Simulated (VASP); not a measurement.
# TiPb3: a set of VASP runs, part 2 of 4

How do the results for TiPb3 move with the method? The cell is invented: it takes the structure of COD entry 1537623, Pb (space group 194 there), with some of its atoms replaced by other elements, volume scaled by an estimate. It may not be a known or stable phase. Left out of this account: 1 further run (bands with r2SCAN + SOC: it ended without a result to show).

VASP 6.6.1, plane waves and PAW; the level of theory is named at each step.

So far, pressure (GPa): step 2 (relaxation of the start cell) -0.0204.

### 3. Second relaxation

Level of this step: PBE; plane waves and PAW (Pb_d, Ti_sv); invented cell (VASP).

The basis stayed that of the start cell while the cell moved. A rerun from the cell reached resets it; the error of the finite cutoff stays.

Contents of INCAR:

```
SYSTEM = TiPb3
PREC = Accurate
ENCUT = 400
EDIFF = 1E-06
NELM = 100
ISMEAR = -1
SIGMA = 0.05
LREAL = .FALSE.
ALGO = Normal
GGA = PE
LORBIT = 11
LWAVE = .FALSE.
LCHARG = .FALSE.
KPAR = 2
IBRION = 2
NSW = 60
ISIF = 3
EDIFFG = -0.01
```

Contents of POSCAR:

```
TiPb3
1.0
    3.3967984255     -0.0000000048      0.0000000000
   -1.6983997230      2.9417141268      0.0000000000
    0.0000000000      0.0000000000     10.7615851698
Pb Ti
3 1
Direct
    0.0000000000      0.0000000000      0.0000000000
    0.3333333300      0.6666666700      0.7195089383
    0.3333333300      0.6666666700      0.2804910617
    0.0000000000      0.0000000000      0.5000000000
```

Contents of KPOINTS:

```
Automatic mesh
0
Gamma
7 7 2
0 0 0
```

PAW data sets: Pb_d and Ti_sv (PBE family, release 64).

Command:

```console
mpirun -np 2 vasp_std
```

Log:

```text
[... set-up lines as in an earlier step ...]
 entering main loop
       N       E                     dE             d eps       ncg     rms          rms(c)
DAV:   1     0.616726428614E+03    0.61673E+03   -0.23717E+04  1024   0.176E+03
DAV:   2     0.408553679221E+02   -0.57587E+03   -0.56991E+03  1048   0.510E+02
DAV:   3    -0.153078485965E+02   -0.56163E+02   -0.55705E+02  1512   0.194E+02
DAV:   4    -0.192263322762E+02   -0.39185E+01   -0.39044E+01  1584   0.452E+01
DAV:   5    -0.194734554176E+02   -0.24712E+00   -0.24711E+00  1472   0.680E+00    0.812E+00
DAV:   6    -0.200207340115E+02   -0.54728E+00   -0.35868E+01  1464   0.215E+01    0.111E+01
DAV:   7    -0.179165295547E+02    0.21042E+01   -0.20668E+01  1456   0.189E+01    0.223E+00
DAV:   8    -0.178498305254E+02    0.66699E-01   -0.10010E+00  1152   0.580E+00    0.802E-01
DAV:   9    -0.178511755601E+02   -0.13450E-02   -0.25291E-01  1600   0.243E+00    0.962E-01
DAV:  10    -0.178430252668E+02    0.81503E-02   -0.12725E-01  1288   0.169E+00    0.231E-01
DAV:  11    -0.178421053349E+02    0.91993E-03   -0.94466E-03  1304   0.490E-01    0.543E-02
DAV:  12    -0.178421449858E+02   -0.39651E-04   -0.55138E-04  1416   0.133E-01    0.491E-02
DAV:  13    -0.178421217860E+02    0.23200E-04   -0.10918E-04  1376   0.592E-02    0.150E-02
DAV:  14    -0.178421207940E+02    0.99203E-06   -0.68414E-06  1168   0.151E-02
   1 F= -.17842121E+02 E0= -.17823018E+02  d E =-.178421E+02
 curvature:   0.00 expect dE= 0.000E+00 dE for cont linesearch  0.000E+00
 trial: gam= 0.00000 g(F)=  0.689E-05 g(S)=  0.492E-04 ort = 0.000E+00 (trialstep = 0.100E+01)
 search vector abs. value=  0.561E-04
 reached required accuracy - stopping structural energy minimisation
```

The job ended after 7.8 s (2 MPI ranks of Intel Xeon 6975P-C (Granite Rapids), shared host; peak memory 0.39 GiB).

From OUTCAR (step 3):

```text
  LATTYP: Found a hexagonal cell.
 ALAT       =     3.3967984255
 C/A-ratio  =     3.1681553692

The static configuration has the point symmetry D_3h.

 Found     16 irreducible k-points:

   ENCUT  =  400.0 eV  29.40 Ry    5.42 a.u.   5.54  5.54 17.55*2*pi/ulx,y,z

   NELECT =      54.0000    total number of electrons

 E-fermi :   7.4980

 k-point     1 :       0.0000    0.0000    0.0000
  band No.  band energies     occupation
    ...
     21      -3.0725      2.00000
     22      -2.3065      2.00000
     23       3.9070      2.00000
     24       3.9681      2.00000
     25       7.3577      1.88602
     26       8.0271      0.00005
     27       8.0271      0.00005
     28       8.7080      0.00000
     29       8.7080      0.00000
     30      10.1442      0.00000
    ...

 k-point     2 :       0.1429    0.0000    0.0000
  band No.  band energies     occupation
    ...
     21      -2.7247      2.00000
     22      -1.9603      2.00000
     23       4.2875      2.00000
     24       4.3191      2.00000
     25       7.5033      0.94765
     26       7.7366      0.01680
     27       8.2415      0.00000
     28       8.4567      0.00000
     29       8.6041      0.00000
     30      10.4106      0.00000
    ...

  Total        0.0369936      0.0369936      0.0366561     -0.0000000     -0.0000000      0.0000000
  in kB        0.5511765      0.5511766      0.5461479     -0.0000001     -0.0000000      0.0000000
  external PRESSURE =       0.5495003 kB  Pullay stress =       0.0000000 kB

  energy-cutoff  :      400.00
  volume of cell :      107.53
      direct lattice vectors                 reciprocal lattice vectors
     3.396798426 -0.000000005  0.000000000     0.294394861  0.169968980  0.000000000
    -1.698399723  2.941714127  0.000000000     0.000000000  0.339937859  0.000000000
     0.000000000  0.000000000 10.761585170     0.000000000  0.000000000  0.092923113

 POSITION                                       TOTAL-FORCE (eV/Angst)
 -----------------------------------------------------------------------------------
      0.00000      0.00000      0.00000        -0.000000     -0.000000      0.000000
     -0.00000      1.96114      7.74306         0.000000      0.000000     -0.008450
     -0.00000      1.96114      3.01853         0.000000      0.000000      0.008450
      0.00000      0.00000      5.38079        -0.000000      0.000000      0.000000
 -----------------------------------------------------------------------------------
    total drift:                                0.000025     -0.000013     -0.000000

  FREE ENERGIE OF THE ION-ELECTRON SYSTEM (eV)
  ---------------------------------------------------
  free  energy   TOTEN  =       -17.8421207940 eV

  energy  without entropy=      -17.8039148146  energy(sigma->0) =      -17.82301780

 total charge
# of ion       s       p       d       tot
------------------------------------------
    1        1.416   0.704   9.818  11.938
    2        1.343   0.886   9.811  12.039
    3        1.343   0.886   9.811  12.039
    4        2.163   6.054   1.855  10.072
--------------------------------------------------
tot          6.266   8.529  31.294  46.089

[... 4 parts as in an earlier step ...]

[... 7 further parts left out ...]
```

Little changed from the start: no atom moved by 0.005 Å and no cell edge by 0.1 %.

This step gave:

| Property | Result |
| --- | --- |
| pressure | 0.05495 GPa |
| SCF cycles over all ionic steps | 14 |

It ends with a largest force of 0.008 eV/Å and a pressure of 0.05 GPa. The volume moved by under 0.01 %: the run met its threshold at the first step.

### 4. Reference run

A single point writes out density, ELF and potential.

Edit INCAR of step 3 so:

```diff
@@ -12,7 +12,5 @@
 LWAVE = .FALSE.
-LCHARG = .FALSE.
-KPAR = 2
-IBRION = 2
-NSW = 60
-ISIF = 3
-EDIFFG = -0.01
+LCHARG = .TRUE.
+ISIF = 2
+LELF = .TRUE.
+LVHAR = .TRUE.
```

POSCAR is that of step 3.

KPOINTS is that of step 3.

Command:

```console
mpirun -np 2 vasp_std
```

Log:

```text
[banner, memory and clock lines left out]
running    2 mpi-ranks, on    1 nodes
 distrk:  each k-point on    2 cores,    1 groups
 distr:  one band on    1 cores,    2 groups

 POSCAR found type information on POSCAR PbTi
 POSCAR found :  2 types and       4 ions
 LDA part: xc-table for (Slater+PW92), standard interpolation
 POSCAR, INCAR and KPOINTS ok, starting setup
 FFT: planning ... GRIDC
 FFT: planning ... GRID_SOFT
 FFT: planning ... GRID
 WAVECAR not read
 entering main loop
       N       E                     dE             d eps       ncg     rms          rms(c)
DAV:   1     0.616726428615E+03    0.61673E+03   -0.23717E+04  1024   0.176E+03
DAV:   2     0.408553679225E+02   -0.57587E+03   -0.56991E+03  1048   0.510E+02
DAV:   3    -0.153078485968E+02   -0.56163E+02   -0.55705E+02  1512   0.194E+02
DAV:   4    -0.192263322757E+02   -0.39185E+01   -0.39044E+01  1584   0.452E+01
DAV:   5    -0.194734554177E+02   -0.24712E+00   -0.24711E+00  1472   0.680E+00    0.812E+00
DAV:   6    -0.200207340123E+02   -0.54728E+00   -0.35868E+01  1464   0.215E+01    0.111E+01
DAV:   7    -0.179165295553E+02    0.21042E+01   -0.20668E+01  1456   0.189E+01    0.223E+00
DAV:   8    -0.178498305253E+02    0.66699E-01   -0.10010E+00  1152   0.580E+00    0.802E-01
DAV:   9    -0.178511755607E+02   -0.13450E-02   -0.25291E-01  1600   0.243E+00    0.962E-01
[... 1 cycle as in an earlier step ...]
DAV:  11    -0.178421053348E+02    0.91993E-03   -0.94466E-03  1304   0.490E-01    0.543E-02
DAV:  12    -0.178421449849E+02   -0.39650E-04   -0.55138E-04  1416   0.133E-01    0.491E-02
DAV:  13    -0.178421217861E+02    0.23199E-04   -0.10918E-04  1376   0.592E-02    0.150E-02
DAV:  14    -0.178421207932E+02    0.99298E-06   -0.68414E-06  1168   0.151E-02
   1 F= -.17842121E+02 E0= -.17823018E+02  d E =-.382060E-01
```

Run time: 8.4 s. Hardware: 2 MPI ranks; peak memory 0.31 GiB.

Parts of OUTCAR (step 4):

```text
The static configuration has the point symmetry D_3h.

 Found     16 irreducible k-points:

   NELECT =      54.0000    total number of electrons

 E-fermi :   7.4980

  Total        0.0369936      0.0369936      0.0366561     -0.0000000      0.0000000      0.0000000
  in kB        0.5511760      0.5511761      0.5461476     -0.0000001      0.0000000      0.0000000
  external PRESSURE =       0.5494999 kB  Pullay stress =       0.0000000 kB

 POSITION                                       TOTAL-FORCE (eV/Angst)
 -----------------------------------------------------------------------------------
      0.00000      0.00000      0.00000        -0.000000      0.000000      0.000000
     -0.00000      1.96114      7.74306        -0.000000     -0.000000     -0.008450
     -0.00000      1.96114      3.01853         0.000000     -0.000000      0.008450
      0.00000      0.00000      5.38079         0.000000      0.000000      0.000000
 -----------------------------------------------------------------------------------
    total drift:                                0.000025     -0.000013     -0.000000

  FREE ENERGIE OF THE ION-ELECTRON SYSTEM (eV)
  ---------------------------------------------------
  free  energy   TOTEN  =       -17.8421207932 eV

  energy  without entropy=      -17.8039148138  energy(sigma->0) =      -17.82301780

[... 16 parts as in an earlier step ...]
```

This step gave:

- SCF cycles: 14

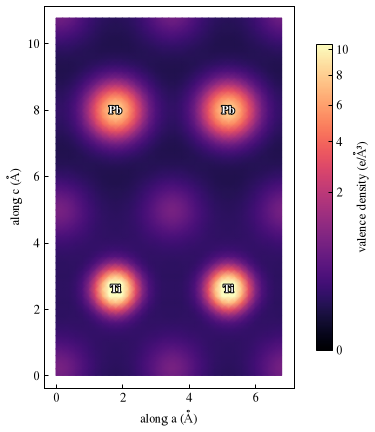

Valence density in the ac plane at fractional y = 0.000, with atoms of Pb and Ti within 0.2 Å of it. It is the smooth field of the valence electrons, not physical close to the nuclei. The map starts off the cell's origin, so that atoms lie inside it. The colour scale is stretched toward low values.

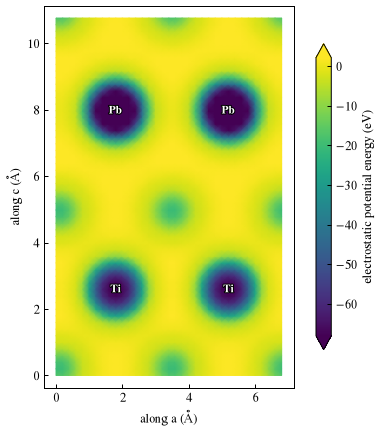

Electrostatic potential energy in the ac plane at fractional y = 0.000, with atoms of Pb and Ti within 0.2 Å of it. With pseudopotentials it is smooth inside the atoms' cores, unlike the true potential. The map starts off the cell's origin, so that atoms lie inside it.

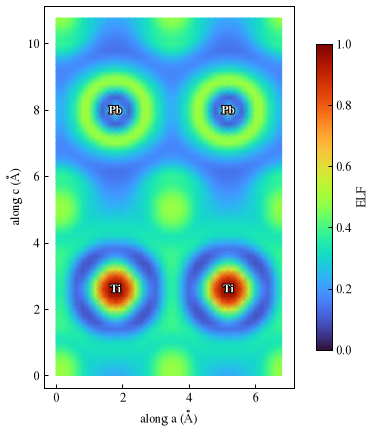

ELF in the ac plane at fractional y = 0.000, with atoms of Pb and Ti within 0.2 Å of it. It is the smooth field of the valence electrons, not physical close to the nuclei. The map starts off the cell's origin, so that atoms lie inside it.

In this run the pressure is 0.05 GPa, small enough to go on.

### 5. Total energy, forces and stress (r2SCAN, cell compressed), changed input

This step: r2SCAN, spin-polarised from a ferromagnetic start; plane waves and PAW (Pb_d, Ti_sv); invented cell (VASP 6.6.1).

This run is made with a changed input; what comes of it follows.

Contents of INCAR:

```
SYSTEM = TiPb3
PREC = Accurate
ENCUT = 400
EDIFF = 1E-06
NELM = 3
ISMEAR = -1
SIGMA = 0.02
LREAL = .FALSE.
ALGO = Normal
METAGGA = R2SCAN
LASPH = .TRUE.
ISPIN = 2
MAGMOM = 0 0 0 1
LMAXMIX = 4
LORBIT = 11
LWAVE = .FALSE.
LCHARG = .FALSE.
KPAR = 2
ISIF = 2
```

Contents of POSCAR:

```
TiPb3
1.0
    3.3036881936     -0.0000000047      0.0000000000
   -1.6518445930      2.8610782897      0.0000000000
    0.0000000000      0.0000000000     10.4665974886
Pb Ti
3 1
Direct
    0.0000000000      0.0000000000      0.0000000000
    0.3333333300      0.6666666700      0.7195089383
    0.3333333300      0.6666666700      0.2804910617
    0.0000000000      0.0000000000      0.5000000000
```

KPOINTS is that of step 4.

Command:

```console
mpirun -np 2 vasp_std
```

Log:

```text
[banner, memory and clock lines left out]
running    2 mpi-ranks, on    1 nodes
[...]
|                                                                             |
|               ----> ADVICE to this user running VASP <----                  |
|                                                                             |
|     You enforced a specific xc type in the INCAR file but a different       |
|     [... a line on the potential file left out ...]
|     I HOPE YOU KNOW WHAT YOU ARE DOING!                                     |
|                                                                             |

 LDA part: xc-table for (None), standard interpolation
 POSCAR, INCAR and KPOINTS ok, starting setup
[...]
entering main loop
       N       E                     dE             d eps       ncg     rms          rms(c)
DAV:   1     0.474892306693E+03    0.47489E+03   -0.23781E+04  2112   0.177E+03
DAV:   2    -0.130008203429E+03   -0.60490E+03   -0.59774E+03  2131   0.521E+02
DAV:   3    -0.190500221962E+03   -0.60492E+02   -0.59757E+02  3072   0.204E+02
|                                                                             |
|           W    W    AA    RRRRR   N    N  II  N    N   GGGG   !!!           |
|           W    W   A  A   R    R  NN   N  II  NN   N  G    G  !!!           |
|           W    W  A    A  R    R  N N  N  II  N N  N  G       !!!           |
|           W WW W  AAAAAA  RRRRR   N  N N  II  N  N N  G  GGG   !            |
|           WW  WW  A    A  R   R   N   NN  II  N   NN  G    G                |
|           W    W  A    A  R    R  N    N  II  N    N   GGGG   !!!           |
|                                                                             |
|     The electronic self-consistency was not achieved in the given           |
|     number of steps (NELM). The forces and other quantities evaluated       |
|     might not be reliable so examine the results carefully. If you find     |
|     spurious results, we suggest increasing NELM, if you were close to      |
|     convergence or switching to a different ALGO or adjusting the           |
|     density mixing parameters otherwise.                                    |
|                                                                             |

   1 F= -.19050022E+03 E0= -.19049786E+03  d E =-.471491E-02  mag=     0.6555
```

Elapsed: 15 s, on 2 MPI ranks; peak memory 0.48 GiB.

Parts of OUTCAR (step 5):

```text
 spin component 1
 k-point     1 :       0.0000    0.0000    0.0000
  band No.  band energies     occupation
    ...
     21      -3.4134      1.00000
     22      -1.9584      1.00000
     23       4.0729      1.00000
     24       4.8926      1.00000
     25       8.3947      1.00000
     26       9.4208      0.00000
     27       9.4516      0.00000
     28      10.4874      0.00000
     29      10.5259      0.00000
     30      11.2063      0.00000
    ...

 k-point     2 :       0.1429   -0.0000    0.0000
  band No.  band energies     occupation
    ...
     21      -3.0280      1.00000
     22      -1.5790      1.00000
     23       4.4790      1.00000
     24       5.3222      1.00000
     25       8.6339      0.67292
     26       8.9094      0.00000
     27       9.7282      0.00000
     28      10.0074      0.00000
     29      10.3574      0.00000
     30      11.7858      0.00000
    ...

  Total       -9.1591649     -9.1591674     -8.3763468      0.0000016      0.0000000      0.0000000
  in kB     -148.3310755   -148.3311155   -135.6534724      0.0000259      0.0000000      0.0000000
  external PRESSURE =    -144.1052211 kB  Pullay stress =       0.0000000 kB

 POSITION                                       TOTAL-FORCE (eV/Angst)
 -----------------------------------------------------------------------------------
      0.00000      0.00000      0.00000        -0.000000      0.000000      0.000000
     -0.00000      1.90739      7.53081         0.000000     -0.000000      2.205574
     -0.00000      1.90739      2.93579         0.000000     -0.000000     -2.205574
      0.00000      0.00000      5.23330        -0.000000     -0.000000      0.000000
 -----------------------------------------------------------------------------------
    total drift:                                0.000009     -0.000006      0.000000

  FREE ENERGIE OF THE ION-ELECTRON SYSTEM (eV)
  ---------------------------------------------------
  free  energy   TOTEN  =      -190.5002219617 eV

  energy  without entropy=     -190.4955070523  energy(sigma->0) =     -190.49786451

 magnetization (x)
# of ion       s       p       d       tot
------------------------------------------
    1        0.003  -0.024  -0.001  -0.022
    2       -0.007  -0.018   0.000  -0.025
    3       -0.007  -0.018   0.000  -0.025
    4       -0.002   0.003   0.234   0.235
--------------------------------------------------
tot         -0.013  -0.058   0.234   0.164

[... 2 parts as in an earlier step ...]

[... 22 further parts left out ...]
[key lines of the parts left out:]
E-fermi :   8.6484
```

EDIFF was not reached within NELM cycles, so the run counts as unconverged.

The fault in the input: too few electronic steps (NELM = "3"). Raise NELM, or leave it at its default of 60.

(Continued in part 3 of 4.)

[Lines on the potential files, build, host, timing and source positions are cut from VASP's logs without a mark.]

[Logs are printed without paths, hosts, clocks, repeated set-up lines and the standing remarks that a program may print on its own settings, such as how far it seeks lower states.]

[Hosts, paths, dates, database ids (printed as entryN), source tags and the programs' standing remarks are cut or masked in the printed files.]

[A measured line is paired with the nearest computed mode of its activity, which favours agreement.]

[In band tables of VASP the shares of atoms and orbitals are scaled to a sum of 1 inside the atoms' spheres.]
